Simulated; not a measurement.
# Charge state +1 of B_i (void) in Al2O3 (R-3c), part 2 of 2

One charge state (+1) of a interstitial in Al2O3 (R-3c), run in a cell of 80 host atoms with 1 B put in.

Plane-wave PAW DFT, PBEsol; relaxation and single points of a defect supercell at fixed charge in a uniform background.

So far. Step 2 (Relaxation, PBEsol): Among the atoms that came to bonding distance: O47–B81 1.47 Å (from 1.93).

**3. Single point on the relaxed structure**

Level of this step: plane-wave PAW DFT, PBEsol; single point of a charged defect supercell on the structure relaxed with PBEsol; PAW set soft_1.

The relaxed structure is kept and the sampling changed to a 2×2×2 shifted mesh. This run also reports how far each state near the gap is spread.

The sampling is now a 2×2×2 shifted mesh.

The input, qp1.point/input.yaml:

```yaml
crystal:
  checkpoint: "../qp1.relax.run"
  host: checkpoint
total_charge: 1
basis:
  ecutwfc: 420
  xc_grid: 2
hamiltonian:
  xc: pbesol
  pseudopotentials: { kind: paw, paw: { folder: soft_1 }, xc_functional: pbe }
kpoints:
  mp_grid: { grid: [2, 2, 2], shift: [0.5, 0.5, 0.5] }
scf:
  occupations: { method: fermi_dirac, width: 0.01 }
  max_iter: 60
output:
  forces: true
  eigenvalues: true
  charged_corrections:
    epsilon: [3.29, 3.29, 3.26]
    static_epsilon: [9.66, 9.66, 11.75]
    defect_position: [0.494839, 0.495925, 0.009237]
  eigenstates: { localisation: true }
  populations: true
  band_densities: [{ bands: [v1, v1] }, { bands: [c1, c1] }]
  write_density: true
  write_potential: true
  volumetric_format: npy
checkpoint:
  read: "../qp1.relax.run"
  write: "../qp1.point.run"
  compress: false
  write_wavefunctions: false
  write_every: 100000
```

Started as:

```sh
$ dft run input.yaml --threads 4 --pin off --max-ram 7536MiB --backend cpu --events-out ev --progress --plain --runs-dir out
```

Numbers of over 12 decimals in the logs are rounded to 6 here.

What it wrote:

```text
[...]
crystal.checkpoint: the structure is that of <dir>, a `relax` run, at its step 14: its result, under pbesol at a charge of 1 e; 81 atoms read, 0 with a starting moment; crystal.structure_sha256 for this input is
[...]
Crystal: 81 atoms, lattice volume = 684.717 Å³
Basis set: ecut = 420 eV, 13355 PW (Γ), exchange–correlation on 144×144×144 points (8 copies of the dense FFT grid, shifted against one another)
Bands: 274, of which v1, the nominal top of the filled ones, is band 193 counted from 1 (192 counted from 0)
Symmetry: 1 space group operations
[...]
k-points: 4 of 8 (time reversal used)
[...]
iter 1 solved again at ethr=4.17e-7 eV; its pass at ethr=3.10e-3 eV (dr2=1.61e-3 eV) is discarded
[...]
SCF iter   6: F=-43988.530369 eV  HF=-43988.530369 eV  |F-HF|=2.80e-9  |Δ(HF+E_count)|=   1.17e-7  Δρ=2.32e-6  dr2=2.89e-8  ethr=2.59e-11  ⟨swp⟩=12.8  Hψ=7636  notcnv=0
SCF 1 converged in 6 iterations: F = -43988.530369 eV  dr2 = 2.89e-8
[...]
SCF converged after 6 iterations
Free energy (F): -43988.530369 eV
[...]
Internal energy: -43988.530369 eV  (E = F + TS)
E sigma→0 (E₀):  -43988.530369 eV
Fermi energy:    12.539158 eV
[...]
--- Forces (eV/Å), atoms counted from 1 ---
  atom   1  Al     0.00314473     0.02272852     0.01492131
  atom   2  Al     0.00342056     0.01704921    -0.01438376
  [... 7 atoms left out ...]
  atom  10  O     -0.00941974    -0.00908702    -0.04908963
  [... 1 atom left out ...]
  atom  12  Al     0.00263950    -0.00815283     0.02132114
  [... 11 atoms left out ...]
  atom  24  Al     0.01910259     0.00022222    -0.00275082
  [... 3 atoms left out ...]
  atom  28  O     -0.03162434     0.03882004     0.02977629
  [... 7 atoms left out ...]
  atom  36  O      0.00950549     0.01000231    -0.00422396
  [... 10 atoms left out ...]
  atom  47  O      0.02428255    -0.04096556    -0.03537309
  [... 11 atoms left out ...]
  atom  59  O      0.01158474    -0.01908672    -0.04195621
  [... 3 atoms left out ...]
  atom  63  Al     0.00435274    -0.01058082    -0.06397908
  [... 11 atoms left out ...]
  atom  75  O      0.00081194     0.04065404     0.02359831
  [... 5 atoms left out ...]
  atom  81  B     -0.00981678     0.01931728     0.06946276
  max |Σ_I F_I| component: 9.09e-5 eV/Å
[...]
F Makov-Payne    = n/a  (the rows are of the electrons' constant alone; dft place-levels tells what screens the charge)
[...]
--- Band table (eV) ---
[...]
[... further k-points left out ...]
--- Löwdin populations: 81 sites ---
  site symbol       q [e]
     0     Al      1.7072
     1     Al      1.7267
  [... 7 atoms left out ...]
     9      O      6.5974
  [... 1 atom left out ...]
    11     Al      1.7368
  [... 11 atoms left out ...]
    23     Al      1.7293
  [... 3 atoms left out ...]
    27      O      6.7790
  [... 7 atoms left out ...]
    35      O      6.7636
  [... 10 atoms left out ...]
    46      O      6.5876
  [... 11 atoms left out ...]
    58      O      6.5996
  [... 3 atoms left out ...]
    62     Al      1.8778
  [... 11 atoms left out ...]
    74      O      6.7810
  [... 5 atoms left out ...]
    80      B      3.0009
  spilling = 0.007827 (of n_electrons = 386.000000)
--- Band densities, each state counted as filled ---
  window                                       electrons  max residual (eV)  cut levels
  bands: [v1, v1]                               2.000000             2.5e-9           0
  bands: [c1, c1]                               2.000000             6.0e-5           0
```

Run time: 69 s. Hardware: 4 threads of Arm Neoverse V1, shared host; peak memory 3.6 GiB.

Under PBEsol at a 2×2×2 shifted mesh the largest force component on this structure is 0.07 eV/Å.

States next to the filling edge at the first k-point, on the run's own zero (eigenstates.tsv). The participation number counts the atoms that a state is spread over, of 81; bands count from 0.

| spin | band | energy (eV) | occupation | participation | largest share on | share |
| --- | --- | --- | --- | --- | --- | --- |
| both | 187 | 7.408 | 2.00 | 32.7 | O60 | 0.06 |
| both | 188 | 7.438 | 2.00 | 28.7 | O50 | 0.08 |
| both | 189 | 7.463 | 2.00 | 35.6 | O26 | 0.05 |
| both | 190 | 7.595 | 2.00 | 34.6 | O75 | 0.07 |
| both | 191 | 7.629 | 2.00 | 28.0 | O15 | 0.09 |
| both | 192 | 11.047 | 2.00 | 4.7 | B81 | 0.40 |
| both | 193 | 13.955 | 0.00 | 73.6 | Al23 | 0.03 |
| both | 194 | 15.249 | 0.00 | 64.3 | B81 | 0.04 |
| both | 195 | 15.545 | 0.00 | 16.4 | B81 | 0.16 |
| both | 196 | 16.073 | 0.00 | 46.8 | B81 | 0.08 |
| both | 197 | 16.292 | 0.00 | 43.5 | B81 | 0.06 |

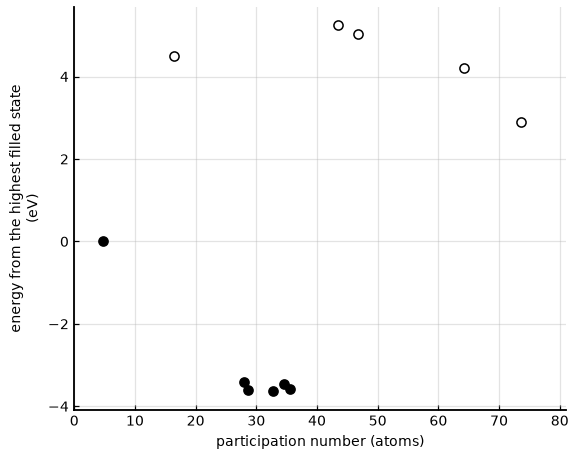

States next to the filling edge at the first k-point: energy against spread. Filled marks are occupied, open marks empty.

Under PBEsol at the first k-point of a 2×2×2 shifted mesh, the highest filled state is spread over 5 of 81 atoms, and the lowest empty one, 2.91 eV above it, is spread over 74 of 81 atoms.

Löwdin populations of the atoms near the centre, and their excess over far atoms of the same element, which can also hold differences between inequivalent host sites (the log counts sites from 0):

| atom | distance from the centre (Å) | electrons | excess |
| --- | --- | --- | --- |
| B81 | 0.72 | 3.001 | - |
| O10 | 1.60 | 6.597 | -0.173 |
| O59 | 1.70 | 6.600 | -0.171 |
| Al63 | 1.91 | 1.878 | 0.143 |
| Al12 | 2.03 | 1.737 | 0.002 |
| O36 | 2.07 | 6.764 | -0.007 |
| O47 | 2.17 | 6.588 | -0.183 |
| O28 | 2.22 | 6.779 | 0.009 |

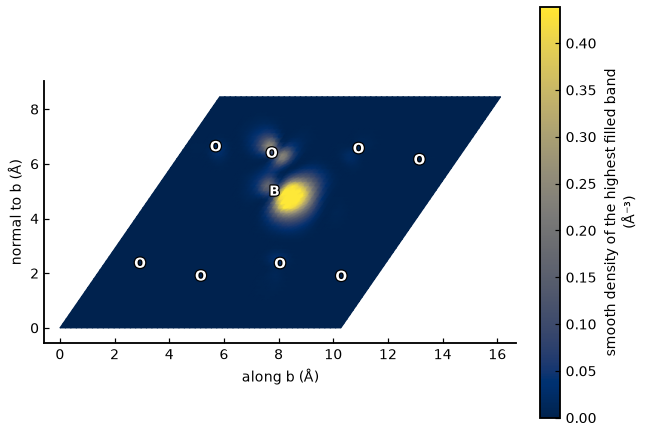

Smooth density of the highest filled band in the bc plane at fractional x = 0.495, through the centre, with atoms of O and B within 0.45 Å of it.

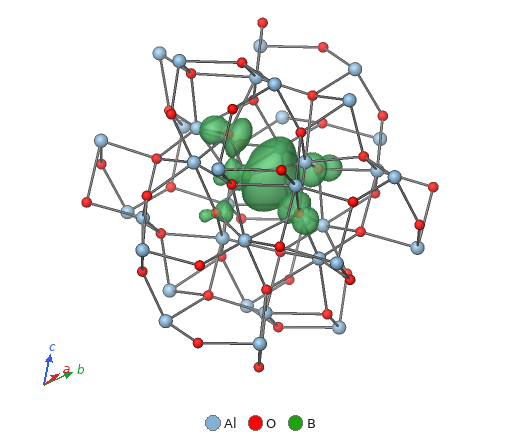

Surface of smooth density of the highest filled band = 0.051 Å⁻³, which holds about 70 % of the integral of its size. Atoms within 5.5 Å of the centre are drawn.

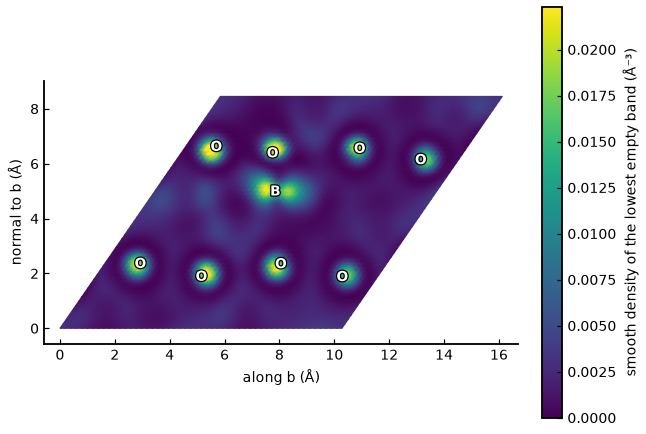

Smooth density of the lowest empty band in the bc plane at fractional x = 0.495, through the centre, with atoms of O and B within 0.45 Å of it.

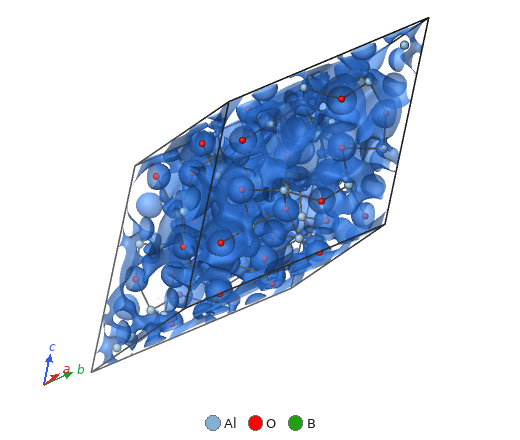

Surface of smooth density of the lowest empty band = 0.0025 Å⁻³, which holds about 70 % of the integral of its size. Bonds to atoms that aren't drawn are left out.

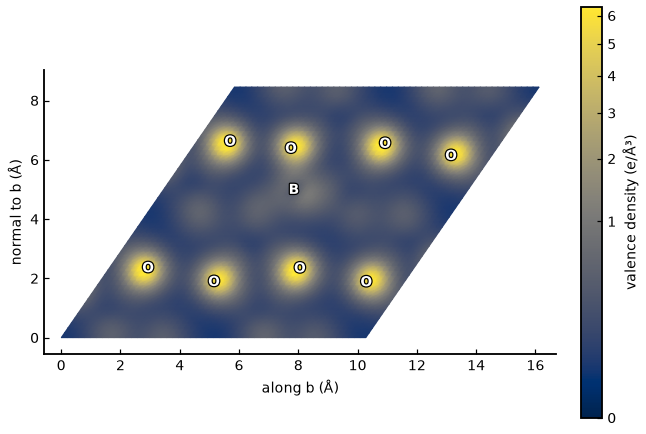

Valence density in the bc plane at fractional x = 0.495, through the centre, with atoms of O and B within 0.45 Å of it. It is the smooth field of the valence electrons, not physical close to the nuclei. The colour scale is stretched toward low values.

From the caveats of place-levels on the PBEsol run of this state at a 2×2×2 shifted mesh, each cut to its opening words:

- charge +1: it parts from the run at its places by a charge that spreads by about 2.8 Å along one vector (1.4 Å or more is wide), by its potential at epsilon [3.29, 3.29, [...]
- charge +1: its displacements don't fall off away from the defect: farther atoms stand 0.037 Å off the host's places

**4. What came out**

- charge: +1
- total moment: none, the run has no spin polarisation
- energy gained in the first finished relaxation of this state as set up: 6.14 eV, from the start as set up
- largest displacement from the places given at the start: 0.72 Å
- neighbours of B81: O 1.47, O 1.57, O 1.61, Al 1.98, Al 2.36, Al 2.37, Al 2.38 Å
- highest filled state at the first k-point: spread over 5 of 81 atoms
- lowest empty state at the first k-point: 2.91 eV above it, spread over 74 of 81 atoms

At charge +1 the cell relaxes by 6.14 eV from its start (a figure that depends in part on that start) in its first finished relaxation; after the last one (PBEsol) atoms stand up to 0.72 Å from the places given at the start; at the first k-point the highest filled state is spread over 5 of 81 atoms and the lowest empty one lies 2.91 eV above it. place-levels (PBEsol) holds charge +1 at 0 μB, and puts (+2/+1) at 3.40 eV and (+1/0) at 5.72 eV (no change of the lowest state) above the valence top, with a gap of 6.04 eV. The energy fell by 6.139 eV from the randomly displaced start; against the sites as typed, B81 ends farthest off, by 0.72 Å, once the mean shift is taken out. B81 ends 0.72 Å from where it was put, so the defect's name tells the start alone. Against a neutral run at the same places, place-levels reads the difference in charge as wide (2.80 Å where it is widest against the cell, wide from 1.36 Å); the carrier so read can be that of either run. What this leaves open: PBEsol makes the gap too small and tends to spread out bound carriers.

[Logs are printed without paths, hosts, clocks, repeated set-up lines and the standing remarks that a program may print on its own settings, such as how far it seeks lower states.]

[Hosts, paths, dates, database ids (printed as entryN), source tags and the programs' standing remarks are cut or masked in the printed files.]

[A defect's name tells the site on which it was built; relaxed atoms can leave that site.]

[For some hosts the program warned that the k-mesh of the response run may be too coarse for force constants and the static dielectric constant; such warnings are not shown here.]
